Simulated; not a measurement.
# The vacancy V_O in SrO (Fm-3m) at charge +1

One charge state (+1) of a vacancy in SrO (Fm-3m), run in a cell of 54 host atoms with 1 O taken out.

Calculated with an electronic-structure code; plane-wave PAW DFT, r2SCAN; relaxation and single points of a defect supercell at fixed charge in a uniform background.

## 1. Set-up

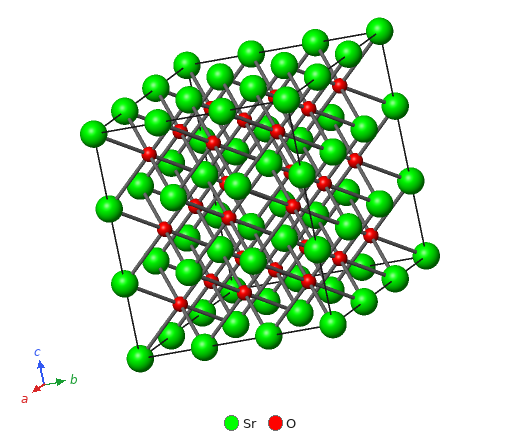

The cell as given, slightly off an axis (strontium green, oxygen red). Bonds to atoms that aren't drawn are left out. Some periodic images of atoms are drawn too.

The cell holds 53 atoms: 27 Sr and 26 O. Cell: a = 10.618 Å, b = 10.618 Å, c = 10.618 Å, α = 60.0°, β = 60.0°, γ = 60.0°. It derives from SrO (space group Fm-3m). Nearest the centre at fractional (0.667, 0.667, 0.333): Sr27 at 2.50 Å, Sr31 at 2.50 Å, Sr43 at 2.50 Å, Sr33 at 2.50 Å, Sr49 at 2.50 Å, Sr45 at 2.50 Å, O36 at 3.54 Å, O48 at 3.54 Å. The cell carries charge +1.

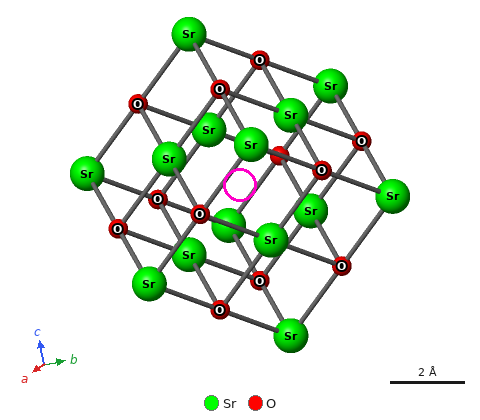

The atoms within 5 Å of the centre. A ring marks the centre wherever it is empty.

Structure file:

```xyz
53
Lattice="0.0000 7.5082 7.5082 7.5082 0.0000 7.5082 7.5082 7.5082 0.0000" Properties=species:S:1:pos:R:3 pbc="T T T"
Sr    2.5027    2.5027    2.5027
O     0.0000    0.0000    0.0000
Sr    5.0055    5.0055    2.5027
O     2.5027    2.5027    0.0000
Sr    7.5082    7.5082    2.5027
O     5.0055    5.0055    0.0000
Sr    5.0055    2.5027    5.0055
O     2.5027    0.0000    2.5027
Sr    7.5082    5.0055    5.0055
O     5.0055    2.5027    2.5027
Sr   10.0109    7.5082    5.0055
O     7.5082    5.0055    2.5027
Sr    7.5082    2.5027    7.5082
O     5.0055    0.0000    5.0055
Sr   10.0109    5.0055    7.5082
O     7.5082    2.5027    5.0055
Sr   12.5137    7.5082    7.5082
O    10.0109    5.0055    5.0055
Sr    2.5027    5.0055    5.0055
O     0.0000    2.5027    2.5027
Sr    5.0055    7.5082    5.0055
O     2.5027    5.0055    2.5027
Sr    7.5082   10.0109    5.0055
O     5.0055    7.5082    2.5027
Sr    5.0055    5.0055    7.5082
O     2.5027    2.5027    5.0055
Sr    7.5082    7.5082    7.5082
O     5.0055    5.0055    5.0055
Sr   10.0109   10.0109    7.5082
O     7.5082    7.5082    5.0055
Sr    7.5082    5.0055   10.0109
O     5.0055    2.5027    7.5082
Sr   10.0109    7.5082   10.0109
O     7.5082    5.0055    7.5082
Sr   12.5137   10.0109   10.0109
O    10.0109    7.5082    7.5082
Sr    2.5027    7.5082    7.5082
O     0.0000    5.0055    5.0055
Sr    5.0055   10.0109    7.5082
O     2.5027    7.5082    5.0055
Sr    7.5082   12.5137    7.5082
O     5.0055   10.0109    5.0055
Sr    5.0055    7.5082   10.0109
O     2.5027    5.0055    7.5082
Sr    7.5082   10.0109   10.0109
O     5.0055    7.5082    7.5082
Sr   10.0109   12.5137   10.0109
O     7.5082   10.0109    7.5082
Sr    7.5082    7.5082   12.5137
O     5.0055    5.0055   10.0109
Sr   10.0109   10.0109   12.5137
Sr   12.5137   12.5137   12.5137
O    10.0109   10.0109   10.0109
```

The host's dielectric constants go in as inputs: 3.86 for the electrons alone, 21.43 with the ions, computed on the host (DFPT, PBEsol, on the r2SCAN cell), and a cell off the functional's own equilibrium shifts the ionic part.

The relaxed host is scaled by −3.0 % along all axes; the dielectric constants are those of the unstrained host.

The cell's shortest repeat is 10.6 Å.

The run is spin-polarised, with the moment locked to 1 μB.

## 2. Relaxing the atoms, r2SCAN

Random displacements of about 0.05 Å break the site symmetry at the start, so that the relaxation can reach a distorted minimum if there is one. Forces are taken at one point at (¼, ¼, ¼). The cell holds 1 electron fewer than the neutral one, with a uniform background that keeps it neutral on the whole. The electron count is odd, so at least one spin is unpaired; this run locks the moment at 1 μB.

Contents of qp1_M1.relax/input.yaml:

```yaml
crystal:
  lattice:
    - [0.0, 2.5027319, 2.5027319]
    - [2.5027319, 0.0, 2.5027319]
    - [2.5027319, 2.5027319, 0.0]
  atoms:
    - { symbol: Sr, position: [0.5, 0.5, 0.5] }
    - { symbol: O, position: [0.0, 0.0, 0.0] }
  supercell: [3, 3, 3]
  defects: [{ vacancy: 51 }]
total_charge: 1
basis:
  ecutwfc: 500
  xc_grid: 2
hamiltonian:
  xc: r2scan
  pseudopotentials: { kind: paw, paw: { folder: soft_1 } }
kpoints:
  mp_grid: { grid: [1, 1, 1], shift: [0.25, 0.25, 0.25] }
magnetization:
  spin_polarized: true
  initial_magnetization: 1
  spin_locking: { lock_magnetization: hard }
scf:
  occupations: { method: fixed }
  max_iter: 60
output:
  forces: true
  charged_corrections: { epsilon: 3.86, static_epsilon: 21.43 }
relax:
  f_tol: 0.02
  max_steps: 80
  random_displacement: { amplitude: 0.05, seed: 1547 }
checkpoint:
  write: "../qp1_M1.relax.run"
  compress: false
  write_wavefunctions: true
  write_every: 100000
```

Launch:

```bash
dft run input.yaml --threads 4 --pin off --max-ram 15073MiB --backend cpu --events-out ev --progress --plain --runs-dir out
```

Numbers of over 12 decimals in the logs are rounded to 6 here.

Log:

```text
[... repeated set-up lines and file paths are left out, and long positions are rounded to six places ...]
Warning: This run holds its total moment fixed (magnetization.spin_locking.lock_magnetization: hard) and mixes its density by anderson or broyden (scf.mixing.algorithm, typed or taken by auto). [...]
Engine: dft, aarch64-unknown-linux-gnu
Pseudopotentials: kind: paw
Pseudopotential: Sr, paw, valence charge 10, recommended cutoff 500 eV (meta_gga), soft_1/Sr.paw
Pseudopotential: O, paw, valence charge 6, recommended cutoff 500 eV (meta_gga), soft_1/O.paw
Functional definition: r2SCAN
  parameter k0 = 0.174
  parameter k1 = 0.065
  parameter a1 = 4.9479
  exchange = r2scan_x(k0 = k0, k1 = k1, a1 = a1)
  correlation = r2scan_c
Crystal: 53 atoms, lattice volume = 846.519 Å³
Basis set: ecut = 500 eV, 21595 PW (Γ), exchange–correlation on 160×160×160 points (8 copies of the dense FFT grid, shifted against one another)
Bands: 266, of which v1, the nominal top of the filled ones, is band 213 counted from 1 (212 counted from 0)
Symmetry: 1 space group operations
k-points: 1
Non-local potential: Sr, projectors of the file, l = 0: 3, l = 1: 2, l = 2: 2
Non-local potential: O, projectors of the file, l = 0: 2, l = 1: 2, l = 2: 1
PAW form: soft (Blöchl's): semilocal exchange-correlation on the pseudo side does not see the compensation charge
PAW frozen core: Sr, regenerated for the run's functional (the file was generated under x = pbe(κ = 0.804, μ = 0.219515), c = pbe(β = 0.066725))
PAW frozen core: O, regenerated for the run's functional (the file was generated under x = pbe(κ = 0.804, μ = 0.219515), c = pbe(β = 0.066725))
PAW one-centre angular grid: Sr, 302 points (default); XC on 160 Gauss nodes
PAW one-centre angular grid: O, 302 points (default); XC on 160 Gauss nodes
Initial density: superposition of atomic densities (chi_scale 0.1, normalization cell, long waves kept (reshape's long-wave potential 0.30 eV rms))
Starting moments: Σ|m| = 1 μB on 53 of 53 sites
Initial wavefunctions: pseudopotential atomic-orbital guess
Functional: x = r2scan, c = r2scan; τ floored in thin density (d = 2e-4 eV/Å³)
SCF iter   1: F=—  HF=-110864.212363 eV  |F-HF|=—  |Δ(HF+E_count)|=         —  Δρ=3.48e-2 (↑3.48e-2 ↓3.47e-2)  dr2=3.42e1  dr2_τ=5.19e-1  dr2_m=5.46e-2  M=1.000 μB ∫|m|=1.077 μB  β_m=1.20  ethr=3.10e-3  ⟨swp⟩=14.0  Hψ=2874  notcnv=0  defer=102
preconditioner: auto → Resta (q_TF=auto, 2.432 Å⁻¹)  ε∞=3.3  [insulator: Δε(μ)=0.897 eV  Ē_g=16.337 eV  n_scr=180 (ndim 8)  ℏωp=24.6 eV  f_vac=0.000  ε∞_Penn≈3.3]
spin=Collinear: Resta preconditioning applied to the charge; magnetization (m = ρ↑ − ρ↓) channel mixes plain (no charge-response kernel on spin).
SCF iter   2: F=—  HF=-110864.344401 eV  |F-HF|=—  |Δ(HF+E_count)|=   1.32e-1  Δρ=1.66e-2 (↑1.66e-2 ↓1.65e-2)  dr2=9.48e0  dr2_τ=1.43e-1  dr2_m=3.16e-3  M=1.000 μB ∫|m|=1.143 μB  β_m=1.20  ethr=3.10e-3  ⟨swp⟩=5.0  Hψ=1133  notcnv=0  defer=99  κ⁻¹=1.0e0(r=1)
SCF iter   3: F=—  HF=-110864.933174 eV  |F-HF|=—  |Δ(HF+E_count)|=   5.89e-1  Δρ=1.07e-2 (↑1.07e-2 ↓1.07e-2)  dr2=4.43e0  dr2_τ=4.31e-2  dr2_m=2.41e-4  M=1.000 μB ∫|m|=1.107 μB  β_m=1.20  ethr=2.23e-3  ⟨swp⟩=3.0  Hψ=525  notcnv=0  defer=100  κ⁻¹=4.6e-2(r=2)
SCF iter   4: F=—  HF=-110866.150489 eV  |F-HF|=—  |Δ(HF+E_count)|=    1.22e0  Δρ=3.41e-3 (↑3.41e-3 ↓3.36e-3)  dr2=3.82e-1  dr2_τ=4.48e-3  dr2_m=6.22e-4  M=1.000 μB ∫|m|=1.078 μB  β_m=1.20  ethr=1.04e-3  ⟨swp⟩=4.5  Hψ=1217  notcnv=0  defer=102  κ⁻¹=9.2e-3(r=3)
SCF iter   5: F=—  HF=-110866.206779 eV  |F-HF|=—  |Δ(HF+E_count)|=   5.63e-2  Δρ=2.04e-3 (↑1.98e-3 ↓2.04e-3)  dr2=8.78e-2  dr2_τ=1.60e-3  dr2_m=5.94e-5  M=1.000 μB ∫|m|=1.053 μB  β_m=1.20  ethr=8.99e-5  ⟨swp⟩=4.5  Hψ=794  notcnv=0  defer=103  κ⁻¹=1.0e-3(r=4)
SCF iter   6: F=—  HF=-110866.236658 eV  |F-HF|=—  |Δ(HF+E_count)|=   2.99e-2  Δρ=6.37e-4 (↑6.37e-4 ↓6.03e-4)  dr2=7.74e-3  dr2_τ=1.73e-4  dr2_m=1.51e-4  M=1.000 μB ∫|m|=1.048 μB  β_m=1.20  ethr=2.07e-5  ⟨swp⟩=4.0  Hψ=770  notcnv=0  defer=103  κ⁻¹=2.6e-4(r=5)
SCF iter   7: F=—  HF=-110866.241792 eV  |F-HF|=—  |Δ(HF+E_count)|=   5.13e-3  Δρ=2.16e-4 (↑2.11e-4 ↓2.16e-4)  dr2=9.39e-4  dr2_τ=2.49e-5  dr2_m=7.96e-6  M=1.000 μB ∫|m|=1.040 μB  β_m=1.20  ethr=1.82e-6  ⟨swp⟩=3.0  Hψ=909  notcnv=0  defer=103  κ⁻¹=4.6e-5(r=6)
SCF iter   8: F=—  HF=-110866.241982 eV  |F-HF|=—  |Δ(HF+E_count)|=   1.90e-4  Δρ=1.38e-4 (↑1.38e-4 ↓1.34e-4)  dr2=3.09e-4  dr2_τ=9.53e-6  dr2_m=1.78e-6  M=1.000 μB ∫|m|=1.041 μB  β_m=1.20  ethr=2.21e-7  ⟨swp⟩=2.5  Hψ=759  notcnv=0  defer=103  κ⁻¹=8.2e-6(r=7)
SCF iter   9: F=—  HF=-110866.242181 eV  |F-HF|=—  |Δ(HF+E_count)|=   1.98e-4  Δρ=4.71e-5 (↑4.16e-5 ↓4.71e-5)  dr2=2.63e-5  dr2_τ=1.09e-6  dr2_m=5.43e-7  M=1.000 μB ∫|m|=1.040 μB  β_m=1.20  ethr=7.27e-8  ⟨swp⟩=2.5  Hψ=759  notcnv=0  defer=103  κ⁻¹=1.1e-6(r=8)
SCF iter  10: F=-110866.242201 eV  HF=-110866.242197 eV  |F-HF|=4.09e-6  |Δ(HF+E_count)|=   1.66e-5  Δρ=2.44e-5 (↑2.44e-5 ↓2.41e-5)  dr2=9.99e-6  dr2_τ=3.00e-7  dr2_m=2.56e-8  M=1.000 μB ∫|m|=1.040 μB  ethr=2.35e-9  ⟨swp⟩=4.0  Hψ=1548  notcnv=0
SCF 1 converged in 10 iterations: F = -110866.242201 eV  dr2 = 9.99e-6
  greatest PAW one-centre occupation: 0.989 electrons in one spin orbital (limit 2), on the Sr atom at site 44 (counted from 0), in its partial waves of l = 0
relax step   1: F+E_penalty+E_count = -110866.24220121 eV  Δ(F+E_penalty+E_count) = +0.000e0 eV  max|allowed force component| = 1.559e0 eV/Å  Δτ_max = 0.0000 Å  (10 SCF iters, dr2 threshold 1.00e-5 eV, accepted)
[... the SCF cycles and remarks between the steps are left out from here to the last step ...]
relax step   2: F+E_penalty+E_count = -110866.90587245 eV  Δ(F+E_penalty+E_count) = -6.637e-1 eV  max|allowed force component| = 9.987e-1 eV/Å  Δτ_max = 0.1949 Å  (7 SCF iters, dr2 threshold 1.00e-4 eV, accepted)
relax step   3: F+E_penalty+E_count = -110867.20314488 eV  Δ(F+E_penalty+E_count) = -2.973e-1 eV  max|allowed force component| = 3.363e-2 eV/Å  Δτ_max = 0.0815 Å  (7 SCF iters, dr2 threshold 6.23e-5 eV, accepted)
relax step   4: F+E_penalty+E_count = -110867.20314723 eV  Δ(F+E_penalty+E_count) = -2.356e-6 eV  max|allowed force component| = 3.362e-2 eV/Å  Δτ_max = 0.0000 Å  (5 SCF iters, accepted)
SCF iter   1: F=—  HF=-110867.200870 eV  |F-HF|=—  |Δ(HF+E_count)|=         —  Δρ=1.85e-4 (↑1.85e-4 ↓1.80e-4)  dr2=7.20e-4  dr2_τ=3.29e-3  dr2_m=7.92e-7  M=1.000 μB ∫|m|=1.036 μB  β_m=1.20  ethr=4.44e-6  ⟨swp⟩=6.0  Hψ=1195  notcnv=0  defer=101
SCF iter   2: F=—  HF=-110867.202346 eV  |F-HF|=—  |Δ(HF+E_count)|=   1.48e-3  Δρ=1.17e-4 (↑1.16e-4 ↓1.17e-4)  dr2=3.32e-4  dr2_τ=5.97e-6  dr2_m=2.05e-8  M=1.000 μB ∫|m|=1.036 μB  β_m=1.20  ethr=1.69e-7  ⟨swp⟩=2.0  Hψ=999  notcnv=0  defer=101  κ⁻¹=1.0e0(r=1)
SCF iter   3: F=—  HF=-110867.202302 eV  |F-HF|=—  |Δ(HF+E_count)|=   4.43e-5  Δρ=6.65e-5 (↑6.65e-5 ↓6.63e-5)  dr2=1.08e-4  dr2_τ=2.06e-6  dr2_m=1.46e-8  M=1.000 μB ∫|m|=1.036 μB  β_m=1.20  ethr=7.82e-8  ⟨swp⟩=1.5  Hψ=439  notcnv=0  defer=100  κ⁻¹=1.9e-2(r=2)
SCF iter   4: F=—  HF=-110867.202291 eV  |F-HF|=—  |Δ(HF+E_count)|=   1.06e-5  Δρ=1.89e-5 (↑1.85e-5 ↓1.89e-5)  dr2=1.02e-5  dr2_τ=1.81e-7  dr2_m=3.27e-9  M=1.000 μB ∫|m|=1.036 μB  β_m=1.20  ethr=2.54e-8  ⟨swp⟩=3.0  Hψ=940  notcnv=0  defer=100  κ⁻¹=5.7e-4(r=3)
SCF iter   5: F=—  HF=-110867.204355 eV  |F-HF|=—  |Δ(HF+E_count)|=   2.06e-3  Δρ=1.28e-5 (↑1.28e-5 ↓1.27e-5)  dr2=4.84e-6  dr2_τ=6.55e-8  dr2_m=5.09e-10  M=1.000 μB ∫|m|=1.036 μB  β_m=1.20  ethr=2.41e-9  ⟨swp⟩=2.0  Hψ=440  notcnv=0  defer=95  κ⁻¹=3.5e-4(r=4)
SCF iter   6: F=—  HF=-110867.204356 eV  |F-HF|=—  |Δ(HF+E_count)|=   1.09e-6  Δρ=3.76e-6 (↑3.76e-6 ↓3.71e-6)  dr2=3.49e-7  dr2_τ=9.75e-9  dr2_m=1.72e-9  M=1.000 μB ∫|m|=1.036 μB  β_m=1.20  ethr=1.14e-9  ⟨swp⟩=2.0  Hψ=747  notcnv=0  defer=95  κ⁻¹=5.0e-5(r=5)
SCF iter   7: F=-110867.204356 eV  HF=-110867.204356 eV  |F-HF|=2.65e-8  |Δ(HF+E_count)|=   1.40e-7  Δρ=2.16e-6 (↑2.14e-6 ↓2.16e-6)  dr2=6.92e-8  dr2_τ=2.17e-9  dr2_m=7.30e-11  M=1.000 μB ∫|m|=1.036 μB  ethr=2.35e-11  ⟨swp⟩=4.5  Hψ=1710  notcnv=0
SCF 5 converged in 7 iterations: F = -110867.204356 eV  dr2 = 6.92e-8
relax step   5: F+E_penalty+E_count = -110867.20435647 eV  Δ(F+E_penalty+E_count) = -1.209e-3 eV  max|allowed force component| = 2.579e-3 eV/Å  Δτ_max = 0.0046 Å  (7 SCF iters, accepted)
NSCF: frozen V_eff on 1 k-points
the band table was solved once a step of the walk had ended and its energy, with any forces and stress, was formed, with the checks that follow a solve (2750 applications of the Hamiltonian). They found nothing against the state; [...]
iter 1 solved again at ethr=1.63e-11 eV; its pass at ethr=3.10e-3 eV (dr2=6.93e-8 eV) is discarded
SCF iter   1: F=—  HF=-110867.204356 eV  |F-HF|=—  |Δ(HF+E_count)|=         —  Δρ=2.16e-6 (↑2.14e-6 ↓2.16e-6)  dr2=6.91e-8  dr2_τ=2.17e-9  dr2_m=7.27e-11  M=1.000 μB ∫|m|=1.036 μB  β_m=1.20  ethr=1.63e-11  ⟨swp⟩=1.0  Hψ=1476  notcnv=0
SCF iter   2: F=-110867.204356 eV  HF=-110867.204356 eV  |F-HF|=1.94e-8  |Δ(HF+E_count)|=   1.46e-8  Δρ=1.55e-6 (↑1.55e-6 ↓1.55e-6)  dr2=3.73e-8  dr2_τ=1.15e-9  dr2_m=2.47e-12  M=1.000 μB ∫|m|=1.036 μB  ethr=1.63e-11  ⟨swp⟩=3.0  Hψ=1196  notcnv=0
SCF 6 converged in 2 iterations: F = -110867.204356 eV  dr2 = 3.73e-8
NSCF: frozen V_eff on 1 k-points
the band table was solved once a step of the walk had ended and its energy, with any forces and stress, was formed, with the checks that follow a solve (1892 applications of the Hamiltonian). They found nothing against the state; [...]
SCF converged after 2 iterations
Stability not checked: this state was not tested for a lower state beside it, because the mixer in use, unlike msr1, does not test its closes by its own steps (another_mixer; see scf.mixing.algorithm and scf.lower_state_search)
Magnetization: 1.0000 μB (213.0000 up, 212.0000 down)
Absolute magnetization: 1.0344 μB (∫|ρ↑−ρ↓|, with the PAW one-centre terms)
Spin contamination: 0.0010 ħ² per cell (⟨S²⟩ above its minimum at these occupations)
Per-site moments (μB) at R_I (Å): [(0.000216697, 1.030399), (0.00607184, 0.996842), (0.000216609, 1.030444), [... 50 left out ...]
Free energy (F): -110867.204356 eV
Harris-Foulkes:  -110867.204356 eV  (|F-HF|=1.94e-8)
Internal energy: -110867.204356 eV  (E = F + TS)
E sigma→0 (E₀):  -110867.204356 eV
Fermi energy:    10.431136 (↑ 10.431136, ↓ 8.443343) eV
--- Per-component energies (eV) ---
  E_band       = -1457.053756
  E_kinetic    = 10866.342223
  E_local      = -22993.144342  (includes V_loc(G=0)·N_el)
  E_nonlocal   = 7634.937769
  E_hartree    = 6164.780424
  E_xc         = -6376.843987
  E_vxc        = -7369.090181  (∫ρ·V_xc dr)
  E_paw        = -77503.988373  (= ΣΔE_a)
  E_vpaw       = -2343.394467  (= ΣTr[D̂ρ^β])
  E_aug_tail   = 0.006687  (compensation charges beyond the density's cutoff)
  E_vtau       = 417.728533  (kinetic-family band-sum trace: ∫τ·v_τ [+ j·A + Jᵃ·Aᵃ] dr)
  E_ewald      = -28654.521312
  E_core_change = -4.773447  (= ΣΔE_core)
  E_smearing   = -0.000000  (= −TS)
  E_closure    = 0.000000  (closes the sum)
  E_deformation_potential = 20.242910  (in the stress; not in F)
  Σ components = -110867.204356   (vs F -110867.204356, Δ=0.00e0)
--- Forces (eV/Å), atoms counted from 1 ---
  atom   1  Sr    -0.00001307     0.00088681     0.00055827
  atom   2  O     -0.00089237    -0.00246484    -0.00082856
  [... 24 atoms left out ...]
  atom  27  Sr     0.00172808    -0.00246405    -0.00021666
  [... 3 atoms left out ...]
  atom  31  Sr     0.00076992     0.00000574    -0.00224255
  [... 1 atom left out ...]
  atom  33  Sr    -0.00079726    -0.00002774    -0.00098189
  [... 2 atoms left out ...]
  atom  36  O     -0.00043271    -0.00009113    -0.00008244
  [... 3 atoms left out ...]
  atom  40  O      0.00072405    -0.00042052    -0.00247435
  [... 2 atoms left out ...]
  atom  43  Sr    -0.00161604    -0.00172194    -0.00083194
  [... 1 atom left out ...]
  atom  45  Sr     0.00126485     0.00112279     0.00141087
  [... 2 atoms left out ...]
  atom  48  O      0.00000610     0.00049001    -0.00098620
  atom  49  Sr     0.00211898     0.00245167     0.00187547
  [... 3 atoms left out ...]
  atom  53  O      0.00136161     0.00033460    -0.00008896
  max |Σ_I F_I| component: 1.58e-2 eV/Å
--- Charged-cell corrections in eV (Makov–Payne, q = +1.000 e, ε = 21.430) ---
  F (periodic)     = -110867.204356  (uncorrected; the corrections below are reported, never added to it)
  E_corr1          = +0.102579  (monopole, q²α_M/2εL)
  F Makov-Payne    = -110867.101777  (F + E_corr1; no measured alignment; for a localised charge, not one spread in a band: unchecked)
  no potential alignment in this run, which stands beside a crystal: run the host's input off dft write-host-input, and read the two finished runs by dft place-levels (neither reads a slab, a wire or a sheet, whose cell leaves a vacuum)
--- Band table (eV) ---
  k-point 0 ↑: bands = ["-24.6718", "-24.6167", "-24.6096", "-24.6093", [... 258 left out ...] "17.0924", "17.1622", "17.2373", "17.2756"]
  k-point 0 ↓: bands = ["-24.6439", "-24.5888", "-24.5803", "-24.5800", [... 258 left out ...] "17.1105", "17.2040", "17.2394", "17.2817"]
--- Relaxed structure (5 steps of the walk, 5 accepted, 0 SCFs on fresh bases) ---
  F+E_penalty+E_count = -110867.20435647 eV   max|allowed force component| = 2.579e-3 eV/Å
  atoms:
    - { symbol: Sr, position: [0.167257, 0.166384, 0.167128] }
    - { symbol: O, position: [0.000181, -0.000733, 8.596806805638273e-5] }
    [... 24 atoms left out ...]
    - { symbol: Sr, position: [0.495248, 0.494283, 0.504987] }
    [... 3 atoms left out ...]
    - { symbol: Sr, position: [0.495226, 0.838203, 0.161094] }
    [... 1 atom left out ...]
    - { symbol: Sr, position: [0.495359, 0.838380, 0.505127] }
    [... 2 atoms left out ...]
    - { symbol: O, position: [0.336613, 0.666337, 0.663737] }
    [... 3 atoms left out ...]
    - { symbol: O, position: [0.667313, -0.002958, 0.333136] }
    [... 2 atoms left out ...]
    - { symbol: Sr, position: [0.839090, 0.494324, 0.161137] }
    [... 1 atom left out ...]
    - { symbol: Sr, position: [0.839229, 0.494466, 0.505128] }
    [... 2 atoms left out ...]
    - { symbol: O, position: [0.667238, 0.335706, 0.663732] }
    - { symbol: Sr, position: [0.839227, 0.838361, 0.161207] }
    [... 3 atoms left out ...]
    - { symbol: O, position: [0.667297, 0.666405, 0.663768] }
```

Elapsed: 2.7 min, on 4 threads of Arm Neoverse V2, shared host; peak memory 3.5 GiB; 11 min of CPU time.

(Continued in part 2 of 2.)

[Logs are printed without paths, hosts, clocks, repeated set-up lines and the standing remarks that a program may print on its own settings, such as how far it seeks lower states.]

[Hosts, paths, dates, database ids (printed as entryN), source tags and the programs' standing remarks are cut or masked in the printed files.]

[A defect's name tells the site on which it was built; relaxed atoms can leave that site.]

[For some hosts the program warned that the k-mesh of the response run may be too coarse for force constants and the static dielectric constant; such warnings are not shown here.]
